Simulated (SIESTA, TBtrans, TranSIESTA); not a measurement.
# Green-function transport: 1,10-decanedithiolate between adatoms on two Au(111) faces, 3 x 3 cell (relaxed at zero bias, lead layers held), part 4 of 4

The experiment to be met: conductance 5.8e-6 G₀ ± 5.2e-7 at 300 K (scanning-tunnelling-microscope break junction, peak of the conductance histogram; Charge Transport in Single Au|Alkanedithiol|Au Junctions: Coordination Geometries and Conformational Degrees of Freedom (2008), arxiv:0802.2407). Which level of theory is enough for the transmission of 1,10-decanedithiolate between adatoms on two Au(111) faces, 3 x 3 cell (relaxed at zero bias, lead layers held)? The current runs along the third cell vector; the first and last atoms are layers of the leads.

SIESTA 5.4.2, TBtrans 5.4.2 and TranSIESTA 5.4.2; PBE, numerical atomic orbitals (DZP, SZP on the leads), PseudoDojo norm-conserving files converted to PSML; other levels are named step by step (the session's first sound run).

So far, transmission at the Fermi level: step 5 (transmission at zero bias, 106 atoms, case PBE, DZP, SZP on …) 6.5e-5; step 7 (42 atoms, case leads gold chains, as built) 3.4e-4; step 9 (case basis SZ, basis lead SZ) 6.6e-6; step 11 (LDA PseudoDojo norm-conserving, case functional LDA) 7.3e-5; step 12 (case transverse k mesh 1×1) 3.2e-4.

### Step 13. The junction at zero bias, 106 atoms

This step: PBE, numerical atomic orbitals (DZP, SZP on the leads), PseudoDojo norm-conserving files converted to PSML; open system by non-equilibrium Green functions (TranSIESTA 5.4.2).

Changed here: open boundaries. A periodic run needs no contour and no self-energies in its cycle; at zero bias it agrees with the open one where the leads screen well.

The input, DEV.fdf:

```
SystemLabel DEV
NumberOfAtoms 106
NumberOfSpecies 4
%block ChemicalSpeciesLabel
  1 79 Au
  2 16 S
  3 6 C
  4 1 H
%endblock ChemicalSpeciesLabel
LatticeConstant 1.0 Ang
%block LatticeVectors
  8.845906 0.000000 0.000000
  4.422953 7.660779 0.000000
  0.000000 0.000000 36.683069
%endblock LatticeVectors
AtomicCoordinatesFormat Ang
%block AtomicCoordinatesAndAtomicSpecies
  0.000000 0.000000 1.203775 1
  1.474318 2.553593 1.203775 1
  2.948635 5.107186 1.203775 1
  2.948635 0.000000 1.203775 1
  4.422953 2.553593 1.203775 1
  5.897271 5.107186 1.203775 1
  5.897271 0.000000 1.203775 1
  7.371588 2.553593 1.203775 1
  8.845906 5.107186 1.203775 1
  1.474318 0.851198 3.611326 1
  2.948635 3.404791 3.611326 1
  4.422953 5.958384 3.611326 1
  4.422953 0.851198 3.611326 1
  5.897271 3.404791 3.611326 1
  7.371588 5.958384 3.611326 1
  7.371588 0.851198 3.611326 1
  8.845906 3.404791 3.611326 1
  10.320223 5.958384 3.611326 1
  2.948635 1.702395 6.018877 1
  4.422953 4.255988 6.018877 1
  5.897271 6.809581 6.018877 1
  5.897271 1.702395 6.018877 1
  7.371588 4.255988 6.018877 1
  8.845906 6.809581 6.018877 1
  8.845906 1.702395 6.018877 1
  10.320223 4.255988 6.018877 1
  11.794541 6.809581 6.018877 1
  4.411153 2.515524 8.106294 1
  3.790762 4.712881 8.730067 2
  4.760053 5.079320 10.267251 3
[... 70 atom lines left out ...]
  5.897271 1.702395 35.479294 1
  7.371588 4.255988 35.479294 1
  8.845906 6.809581 35.479294 1
  8.845906 1.702395 35.479294 1
  10.320223 4.255988 35.479294 1
  11.794541 6.809581 35.479294 1
%endblock AtomicCoordinatesAndAtomicSpecies
XC.Functional GGA
XC.Authors PBE
PAO.BasisSize DZP
PAO.EnergyShift 0.01 Ry
PAO.SplitNorm 0.15
Mesh.Cutoff 300 Ry
ElectronicTemperature 300 K
Spin non-polarized
MaxSCFIterations 200
SCF.MustConverge true
SCF.DM.Tolerance 0.002
SCF.H.Tolerance 0.03 eV
TS.SCF.DM.Tolerance 0.0001
TS.SCF.H.Tolerance 2.205e-04 Ry
SCF.Mixer.Method Pulay
SCF.Mixer.Weight 0.05
SCF.Mixer.History 10
WriteMullikenPop 1
%block PAO.BasisSizes
  Au SZP
%endblock PAO.BasisSizes
%block kgrid.MonkhorstPack
  4 0 0 0.0
  0 4 0 0.0
  0 0 2 0.0
%endblock kgrid.MonkhorstPack
%block TS.Elecs
  Left
  Right
%endblock TS.Elecs
%block TS.Elec.Left
  HS ELEC.TSHS
  chemical-potential Left
  semi-inf-direction -A3
  electrode-position 1
  bulk false
  Eta 0.0001 eV
  Out-of-core true
  tbt.Out-of-core false
%endblock TS.Elec.Left
%block TS.Elec.Right
  HS ELEC.TSHS
  chemical-potential Right
  semi-inf-direction +A3
  electrode-position end -1
  bulk false
  Eta 0.0001 eV
  Out-of-core true
  tbt.Out-of-core false
%endblock TS.Elec.Right
%block TS.ChemPots
  Left
  Right
%endblock TS.ChemPots
%block TS.ChemPot.Left
  mu V/2
  contour.eq
    begin
      C-Left
      T-Left
    end
%endblock TS.ChemPot.Left
%block TS.Contour.C-Left
  part circle
  from -130.0 eV + V/2 to -10 kT + V/2
  points 40
  method g-legendre
%endblock TS.Contour.C-Left
%block TS.Contour.T-Left
  part tail
  from prev to inf
  points 10
  method g-fermi
%endblock TS.Contour.T-Left
%block TS.ChemPot.Right
  mu -V/2
  contour.eq
    begin
      C-Right
      T-Right
    end
%endblock TS.ChemPot.Right
%block TS.Contour.C-Right
  part circle
  from -130.0 eV - V/2 to -10 kT - V/2
  points 40
  method g-legendre
%endblock TS.Contour.C-Right
%block TS.Contour.T-Right
  part tail
  from prev to inf
  points 10
  method g-fermi
%endblock TS.Contour.T-Right
TS.Elecs.Neglect.Principal true
TS.Contours.Eq.Pole 2.5 eV
%block TS.Contours.nEq
  neq
%endblock TS.Contours.nEq
%block TS.Contour.nEq.neq
  part line
  from -|V|/2 - 5 kT to |V|/2 + 5 kT
  delta 0.02 eV
  method mid-rule
%endblock TS.Contour.nEq.neq
SaveElectrostaticPotential true
DM.UseSaveDM true
SolutionMethod transiesta
TS.Voltage 0 eV
TS.SCF.dQ.Converge false
TS.Contours.nEq.Eta 0.005 eV
```

The run is started by

```bash
> OMP_NUM_THREADS=1 mpirun -n 8 siesta DEV.fdf > open.scf0.out
```

The log of the run:

```text
[the stored log is cut in its middle, and the cycles with open boundaries fall in the cut; a charge line ahead of the cut is that of the start]
[set-up: chosen lines alone; mixer, timer, moment and ruler lines and repeats of a warning are left out throughout]
                           *  WELCOME TO SIESTA  *
reinit: Reading from file DEV.fdf
reinit: System Label: DEV
Semicore shell(s) with  8 electrons included in the valence for Au
# WARNING: This information might be incomplete!
siesta: System type = bulk
initatomlists: Number of atoms, orbitals, and projectors:    106  1218  2066
redata: Spin configuration                          = none
redata: Mesh Cutoff                                 =   300.0000 Ry
redata: Max. number of SCF Iter                     =      200
Total number of electrons:  1478.000000
siesta: k-grid: Number of k-points = 23
Electrode: Left has very few k-points in the semi-infinite direction, at least 20 is recommended.
ts: Voltage                                         =    0.0000 Volts
ts: Electronic temperature                          =  300.000000 K
ts: Solution method                                 =    BTD
ts:           >> Electrodes <<
ts: >> Left
ts:   Semi-infinite direction for electrode         = negative wrt. E3
ts:   Chemical shift                                =    0.000000 eV
ts:   Electronic temperature                        =  300.000000 K
ts:   Bulk H, S in electrode region                 =    F
ts: >> Right
ts:   Semi-infinite direction for electrode         = positive wrt. E3
ts:   Chemical shift                                =    0.000000 eV
ts:   Electronic temperature                        =  300.000000 K
ts:   Bulk H, S in electrode region                 =    F
ts:            >> Residual contour <<
ts:    Number of poles                              =   16
ts:          >> Equilibrium contour <<
 Left principal cell is perfect!
 Right principal cell is perfect!
Attempting to read DM, EDM from TSDE file... Failed...
Attempting to read DM from file... Failed...
transiesta: Initialization run using siesta
InitMesh: MESH = 80 x 80 x 384 = 2457600
InitMesh: Mesh cutoff (required, used) =   300.000   301.395 Ry
[...]
iscf     Eharris(eV)        E_KS(eV)     FreeEng(eV)     dDmax    Ef(eV) dHmax(eV)
   scf:    1  -298992.414857  -300172.710875  -300172.768265  1.731718  0.212366132.305705
   scf:    2  -295084.123980  -299241.435784  -299241.531789  0.918784  1.938719215.236828
   scf:    3  -300264.552916  -300706.831979  -300706.903026  0.931763  0.140267 34.576035
   scf:    4  -300793.886256  -300768.519120  -300768.599736  0.060393 -0.081547 12.268743
   scf:    5  -300795.978394  -300787.599176  -300787.688726  0.077115 -0.554785 19.548922
   scf:    6  -300787.889349  -300797.123946  -300797.181081  0.213236 -1.121058 32.264246
   scf:    7  -300813.843919  -300806.892277  -300806.949352  0.144817 -1.585952 28.701327
   scf:    8  -300835.754994  -300823.058355  -300823.123830  0.126065 -1.785941 18.606981
   scf:    9  -300844.313716  -300837.681692  -300837.748965  0.094210 -2.629874  4.138600
   scf:   10  -300838.640219  -300838.452726  -300838.516792  0.044890 -2.806505  1.659730
   scf:   11  -300838.324216  -300838.453865  -300838.516987  0.010819 -2.806864  2.672696
   scf:   12  -300837.654694  -300838.198753  -300838.261514  0.013909 -2.836224  3.215635
   scf:   13  -300838.786183  -300838.573316  -300838.637272  0.016373 -2.829274  1.389107
   scf:   14  -300838.657848  -300838.651437  -300838.716298  0.006290 -2.838989  0.201030
   scf:   15  -300838.625963  -300838.643654  -300838.708080  0.002800 -2.847964  0.594201
   scf:   16  -300838.655498  -300838.650146  -300838.714696  0.001886 -2.850120  0.409363
   scf:   17  -300838.657744  -300838.656332  -300838.721113  0.003090 -2.856449  0.052017
   scf:   18  -300838.657813  -300838.657160  -300838.722109  0.001720 -2.862837  0.034841
   scf:   19  -300838.657230  -300838.657205  -300838.722185  0.000319 -2.864619  0.014955
SCF Convergence by DM+H criterion
max |DM_out - DM_in|         :     0.0003188684
max |H_out - H_in|      (eV) :     0.0149554645
SCF cycle converged after 19 iterations
[...]
[... cut ...]
[...]
siesta: Final energy (eV):
siesta:  Band Struct. =  -48855.727237
siesta:       Kinetic =   86814.658781
siesta:       Hartree = 1550168.935107
siesta:         Edftu =       0.000000
siesta:       Eso     =       0.000000
siesta:    Ext. field =       0.000000
siesta:         Exch. =  -50160.617357
siesta:         Corr. =   -3120.461295
siesta:     Bulk bias =       0.000000
siesta:   Exch.-corr. =  -53281.078652
siesta:  Ion-electron =-3197446.592159
siesta:       Ion-ion = 1312913.204397
siesta:       Ekinion =       0.000000
siesta: D3 dispersion =       0.000000
siesta:         Total = -300830.872526
ts:         E-dN  =       0.000000
ts:     Band Stru =  -48830.371493
ts:       Kinetic =   86768.897543
ts:      Ion-elec =-3197445.196971
ts:         Total = -300875.238575
siesta:         Fermi =      -2.864619
[...]
WARNING: BASIS_ENTHALPY and BASIS_HARRIS_ENTHALPY files are deprecated. They will be removed in future releases.
[...]
dhscf: Vacuum level (max, mean) =    3.891683    3.245236 eV
[...]
Job completed
Job completed
```

It took 32 min on 8 MPI ranks of Arm Neoverse N1, shared host; peak memory 2.5 GiB.

The run finished with changed settings (negf = true); it serves as a test.

The cycle met its tolerances with 2.1 electrons missing, so this case is not a sound solution and its transmission is not used. The charge balance is the check that shows it.

### Step 14. Transmission at zero bias, 106 atoms

This step: PBE, numerical atomic orbitals (DZP, SZP on the leads), PseudoDojo norm-conserving files converted to PSML; open system by non-equilibrium Green functions (TBtrans 5.4.2).

The input, TBT.fdf:

```
TS.Voltage 0 eV
%block TBT.k
  4 0 0 0.0
  0 4 0 0.0
  0 0 1 0.0
%endblock TBT.k
%block TBT.Contour.line
  from -1.02 eV to 1.02 eV
  delta 0.04 eV
  method mid-rule
%endblock TBT.Contour.line
TBT.T.Bulk true
TBT.DOS.Gf true
TBT.T.Eig 3
TBT.Elecs.Eta 0.0001 eV
%include DEV.fdf
```

The run is started by

```bash
> OMP_NUM_THREADS=1 mpirun -n 8 tbtrans TBT.fdf > open.tbt0.out
```

The log of the run:

```text
[set-up: chosen lines alone; mixer, timer, moment and ruler lines and repeats of a warning are left out throughout]
                           *  WELCOME TO TBtrans  *
reinit: Reading from file TBT.fdf
reinit: System Label: DEV
tbt: Number of transport k-points = 10
tbt: Electronic temperature (reference)             =  300.0000 K
tbt: No applied bias
tbt:           >> Electrodes <<
tbt: >> Left
tbt:   Chemical shift                               =    0.000000 eV
tbt:   Electronic temperature                       =  300.000000 K
tbt:   Electrode self-energy imaginary Eta          =  0.1000E-03 eV
tbt: >> Right
tbt:   Chemical shift                               =    0.000000 eV
tbt:   Electronic temperature                       =  300.000000 K
tbt:   Electrode self-energy imaginary Eta          =  0.1000E-03 eV
ts:              >> TBtrans contour <<
 Left principal cell is perfect!
 Right principal cell is perfect!
Region (52): [A]-device
  [ 28 -- 79 ]
  [ 1 -- 27 ]
  [ 28 -- 35 ]
  [ 80 -- 106 ]
  [ 62 -- 79 ]
Region (5): [TRI] device region
tbt: [memory] sum of electrode and sparse: 29.842 MB
tbt: Estimated file size of DEV.TBT.nc: 2.394 MB
[...]
Currents (ensure entire Fermi function window):
Left -> Right, V [V] / I [A]:  0.00000     V /  0.00000     A
Left -> Right, V [V] / P [W]:  0.00000     V /  0.00000     W
```

It took 8.4 min on 8 MPI ranks; peak memory 0.8 GiB.

The run finished with changed settings (negf = true); it serves as a test.

The cycle met its tolerances with 2.1 electrons missing, so this case is not a sound solution and its transmission is not used. The charge balance is the check that shows it.

Side by side:

```csv
quantity,this run,sound run,difference
transmission at the Fermi level,0.0027873,6.519e-5,0.00272
conductance (G₀),0.0029286,6.446e-5,0.00286
thermopower (μV/K),41.841,14.135,27.7
```

One result that differs is the conductance, 0.00293 G₀ against 6.4e-5 G₀.

### Step 15. Levels compared

This step: transmission of one junction over levels of basis, functional and code, with cost (SIESTA post-processed).

The levels are set side by side. They share one geometry, unless a row names other leads, so they differ by the settings that each row names.

Times from shared hosts; unsound rungs are left out. Ladder, by row:

```csv
level,program,"T at E_F, sum over listed spins",conductance (G0),r.m.s. of T(E) from the first row,"core-minutes, all zero-bias steps"
"PBE, DZP, SZP on leads, periodic",TBtrans,6.52e-5,6.45e-5,0,254.8
"leads gold chains, as built",TBtrans,3.36e-4,0.0114,0.04805,8.7
"basis SZ, basis lead SZ",TBtrans,6.59e-6,6.60e-6,8.99e-4,87.05
functional LDA,TBtrans,7.34e-5,7.28e-5,1.26e-4,264.2
transverse k mesh 1×1,TBtrans,3.15e-4,2.99e-4,2.74e-4,198.8
```

1e-10 stands for smaller values and for energies where a level's lead has no channel. Table of transmission by energy, zero at the Fermi level:

```csv
energy (eV),"PBE, DZP, SZP on leads, periodic","leads gold chains, as built","basis SZ, basis lead SZ",functional LDA,transverse k mesh 1×1
-1.000,0.00325,5.4e-5,1.9e-5,0.00294,0.00298
-0.800,0.00147,5.4e-5,1.3e-5,0.00183,8.6e-4
-0.600,4.5e-4,7.7e-5,9.7e-6,5.8e-4,1.1e-4
-0.400,1.7e-4,2.6e-4,8.0e-6,2.0e-4,1.9e-5
-0.200,8.4e-5,0.0106,7.0e-6,1.0e-4,8.9e-5
0.000,6.5e-5,3.4e-4,6.6e-6,7.3e-5,3.2e-4
0.200,3.5e-5,6.9e-6,6.5e-6,3.8e-5,1.8e-4
0.400,5.6e-5,1.0e-6,6.6e-6,6.7e-5,9.2e-5
0.600,4.3e-5,2.1e-7,7.2e-6,4.5e-5,5.5e-5
0.800,2.8e-5,2.8e-8,8.1e-6,2.9e-5,3.8e-5
1.000,2.1e-5,3.2e-10,9.7e-6,2.1e-5,2.9e-5
```

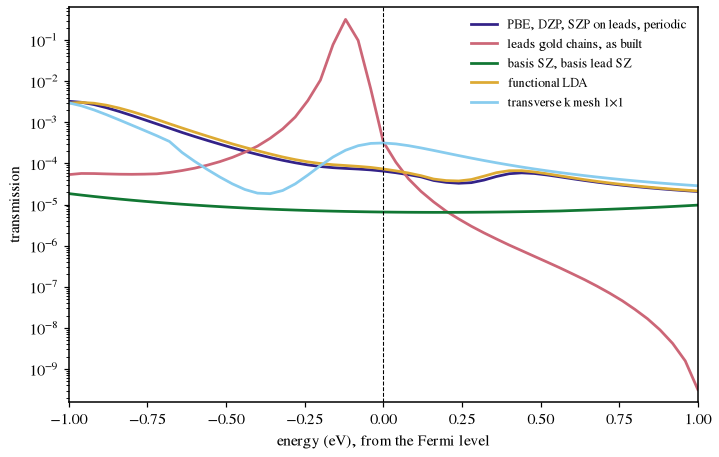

Transmission against energy.

### Step 16. Outcome

* conductance, PBE, DZP, SZP on leads, periodic: 6.4e-5 G₀
* conductance, leads gold chains, as built: 0.0114 G₀
* conductance, basis SZ, basis lead SZ: 6.6e-6 G₀
* conductance, functional LDA: 7.3e-5 G₀
* conductance, transverse k mesh 1×1: 3.0e-4 G₀
* largest force component left on a free atom in the relaxation shown, at its settings: 0.0499 eV/Å
* conductance, measured: 5.81e-6 G₀ at 300 K (measured, scanning-tunnelling-microscope break junction, peak of the conductance histogram; Charge Transport in Single Au|Alkanedithiol|Au Junctions: Coordination Geometries and Conformational Degrees of Freedom (2008), arxiv:0802.2407)

With T(E) at one k-point, a test of sampling and no level, the conductance is 3.0e-4 G0. The conductance is 6.4e-5 G0 by PBE, DZP, SZP on leads, periodic and spans 6.6e-6 (basis SZ, basis lead SZ) to 0.0114 G0 (leads gold chains, as built) over the 4 levels of the ladder counted here; side tests aren't counted. So the choice decides the result. Among rungs that give a conductance the cost spans 8.7 to 264 core-minutes on shared hosts, where costs within about 30 % count as alike and the number of cycles enters too; no other level comes within 10 % of the conductance by PBE, DZP, SZP on leads, periodic. The measured conductance is 5.8e-6 G0, the most frequent value of many break-junction traces; the paper finds low, medium and high classes and assigns the medium one to all-trans chains bound atop at both ends. The first level gives 11 times that; basis SZ, basis lead SZ comes nearest (1.1 times) and leads gold chains, as built is farthest (1963 times). One computed geometry stands for the whole ensemble, so nearness can be by chance. Semilocal functionals misplace molecular levels, as a rule towards the Fermi level. The lower face lies in the electrode layer itself, so the junction's own Hamiltonian is kept there and the leads enter by their self-energies alone. In the case transverse k mesh 1×1 T(E) doesn't run one way near the Fermi level; it lies from 2.7e-4 to 3.2e-4 within 0.08 eV. T(E) is not on one transverse mesh throughout (4×4 and 1×1), so differences between cases hold the meshes' errors too. A band edge of the lead lies within 0.04 eV of the Fermi level in the case leads gold chains, as built, so small shifts move those values. The first level has a periodic cell; rungs on a periodic cell are best compared with each other, since against an open run the change of boundary enters too. Spin-orbit coupling is left out. Of the session's 20 records, 6 are not shown: repeated electrode runs and relaxations, cycles of the same form as earlier ones, some side tests of settings, or summaries that rest on unsound runs.

[Logs are printed without paths, hosts, clocks, repeated set-up lines and the standing remarks that a program may print on its own settings, such as how far it seeks lower states.]

[Hosts, paths, dates, database ids (printed as entryN), source tags and the programs' standing remarks are cut or masked in the printed files.]

[The hand estimate by Mott's formula is printed only where it lies within 25 % of the full integral.]
